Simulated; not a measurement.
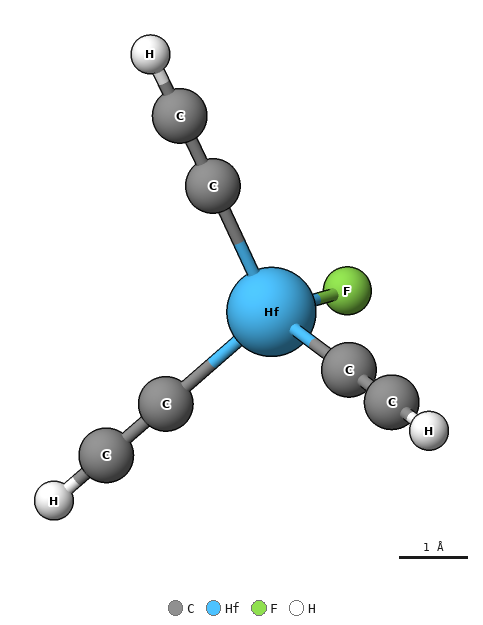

Fig. 1: The structure as given in the input (ball-and-stick view, seen at a tilt). Sticks mark near contacts.

Single-point calculation, with input and output: C6H3FHf

C6H3FHf, computed with RKS B3LYP-D4/def2-TZVPP.

The geometry comes from this level: PBE0-D4/def2-TZVP. Figures and captions count atoms from 1; the log counts them from 0 in places.

Output
```
Functional definition: B3LYP
  name "B3LYP"
  cite "Stephens, Devlin, Chabalowski & Frisch, J. Phys. Chem. 98, 11623 (1994) doi:10.1021/j100096a001"
  cite "Becke, Phys. Rev. A 38, 3098 (1988) doi:10.1103/PhysRevA.38.3098"
  cite "Lee, Yang & Parr, Phys. Rev. B 37, 785 (1988) doi:10.1103/PhysRevB.37.785"
  cite "Vosko, Wilk & Nusair, Can. J. Phys. 58, 1200 (1980) doi:10.1139/p80-159"
  parameter a0 = 0.2
  parameter ax = 0.72
  parameter ac = 0.81
  exchange = (1 - a0 - ax)*slater_x + ax*b88_x + a0*exact_x
  correlation = (1 - ac)*vwn_rpa_c + ac*lyp_c
1786 factors; their error is unknown
mean field evaluation 1: about -10276.4859 eV, gradient 9.3e1 eV
mean field evaluation 2: about -10192.1399 eV, gradient 2.2e2 eV
mean field evaluation 4: about -10292.3277 eV, gradient 4.1e1 eV
mean field evaluation 8: about -10296.4800 eV, gradient 3.2e-1 eV
mean field evaluation 16: about -10296.5029 eV, gradient 1.0e-3 eV
mean field -10296.50289291 eV, -378.3895020943 hartree, gradient 4.1e-5 eV, S^2 0.000000; 0 other end points of the search recorded, 0 dependent functions left out
the calculation of the forces begins
reference -10296.50323195 eV, -378.3895145534 hartree; 30, 30 occupied and 285, 285 virtual orbitals, 1786 factors
Total energy: -10296.90160073 eV, -378.4041543363 hartree
Atom 0 at    -0.658883     0.140228     3.143528 Å, force    -0.003284     0.001354     0.118867 eV/Å
Atom 1 at    -0.678617     0.134008     1.928467 Å, force     0.010108    -0.000733     0.129202 eV/Å
Atom 2 at    -0.689830     0.119558    -0.241940 Å, force     0.109952    -0.019029     0.038540 eV/Å
Atom 3 at    -2.446579     0.424727    -0.858323 Å, force    -0.247704     0.043072    -0.086821 eV/Å
Atom 4 at     0.614353     1.685586    -0.988699 Å, force     0.084956     0.089214    -0.040284 eV/Å
Atom 5 at     1.354823     2.556792    -1.400410 Å, force     0.068356     0.087361    -0.042286 eV/Å
Atom 6 at    -0.001853    -1.808667    -0.962806 Å, force     0.049202    -0.113578    -0.038650 eV/Å
Atom 7 at     0.394809    -2.886293    -1.360531 Å, force     0.034380    -0.105960    -0.041160 eV/Å
Atom 8 at    -0.639773     0.145343     4.210825 Å, force    -0.001050    -0.000716    -0.113588 eV/Å
Atom 9 at     2.006673     3.321327    -1.761083 Å, force    -0.068524    -0.081789     0.038618 eV/Å
Atom 10 at     0.744868    -3.832609    -1.709038 Å, force    -0.036392     0.100803     0.037563 eV/Å
Dipole moment:     0.307713    -0.053324     0.107965 e Å
```

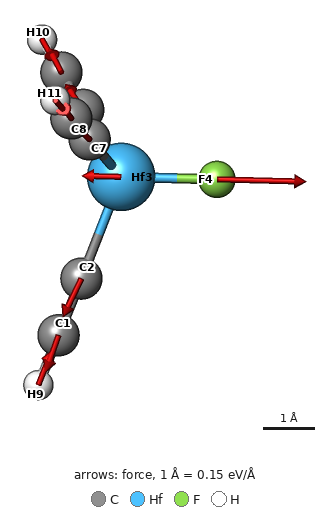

Fig. 2: Forces on the atoms as red arrows (ball-and-stick view, seen at an oblique angle; atoms are numbered from 1 in the order of the input). The largest act on F4 (0.27 eV/Å); C2, C5, C7 (0.13 eV/Å); C1, C6, C8 (0.12 eV/Å); Hf3 (0.12 eV/Å), among others. The geometry is not a stationary point of this energy.

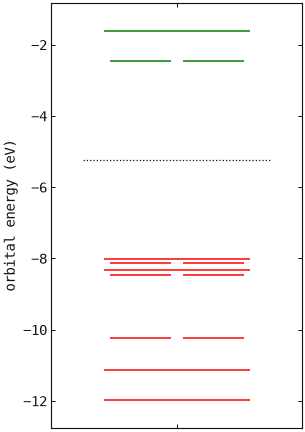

Fig. 3: Orbital energies near the frontier; the dotted line parts filled from empty levels, and levels within 0.02 eV of each other stand side by side. Highest filled −8.01 eV, lowest empty −2.47 eV, 5.54 eV apart.

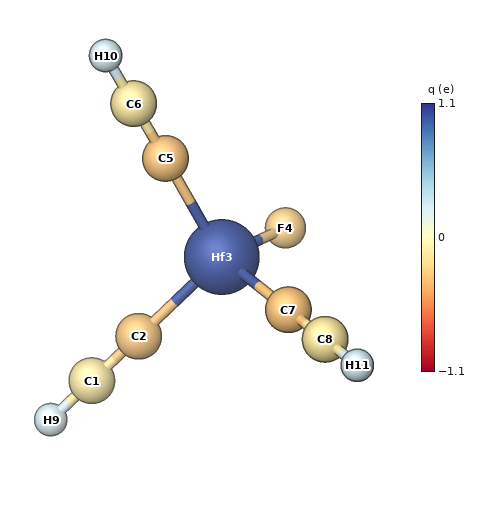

Fig. 4: Mulliken charges, as the colour of each atom (ball-and-stick view, seen at a tilt; atoms are numbered from 1 in the order of the input; Mulliken charges depend strongly on the basis). By element: C −0.34 to −0.14, Hf +1.00, F −0.30 and H +0.24 e.

This output came from the following input.

Input
```yaml
crystal:
  periodic: [false, false, false]
  atoms:
    - {symbol: C, position_ang: [-0.658883, 0.140228, 3.143528]}
    - {symbol: C, position_ang: [-0.678617, 0.134008, 1.928467]}
    - {symbol: Hf, position_ang: [-0.689830, 0.119558, -0.241940]}
    - {symbol: F, position_ang: [-2.446579, 0.424727, -0.858323]}
    - {symbol: C, position_ang: [0.614353, 1.685586, -0.988699]}
    - {symbol: C, position_ang: [1.354823, 2.556792, -1.400410]}
    - {symbol: C, position_ang: [-0.001853, -1.808667, -0.962806]}
    - {symbol: C, position_ang: [0.394809, -2.886293, -1.360531]}
    - {symbol: H, position_ang: [-0.639773, 0.145343, 4.210825]}
    - {symbol: H, position_ang: [2.006673, 3.321327, -1.761083]}
    - {symbol: H, position_ang: [0.744868, -3.832609, -1.709038]}
basis:
  gaussian: {orbitals: def2-TZVPP}
hamiltonian: {xc: {name: B3LYP}, dispersion: d4}
output: {forces: true, orbitals: {seedname: orbitals}}
```

Launch command:
```bash
dft run in.yaml --threads 4 --pin off --events-out ev --progress --plain --max-ram 11315MiB
```

Results in brief

```json
{"quantity": "outcome", "value": "converged"}
{"quantity": "total energy", "value": "−10296.9016 eV"}
{"quantity": "mean-field energy", "value": "−10296.5032 eV"}
{"quantity": "dispersion energy", "value": "−0.3984 eV"}
{"quantity": "SCF solution under orbital rotations", "value": "stable"}
{"quantity": "HOMO", "value": "−8.01 eV"}
{"quantity": "LUMO", "value": "−2.47 eV"}
{"quantity": "largest force (length of the vector)", "value": "0.266 eV/Å"}
{"quantity": "dipole moment", "value": "1.59 D"}
{"quantity": "hardware", "value": "4 threads of Arm Neoverse V1, 23 GiB of memory available, shared host"}
{"quantity": "wall time", "value": "10 s (CPU time 38 s)"}
{"quantity": "peak memory", "value": "1.1 GiB"}
```
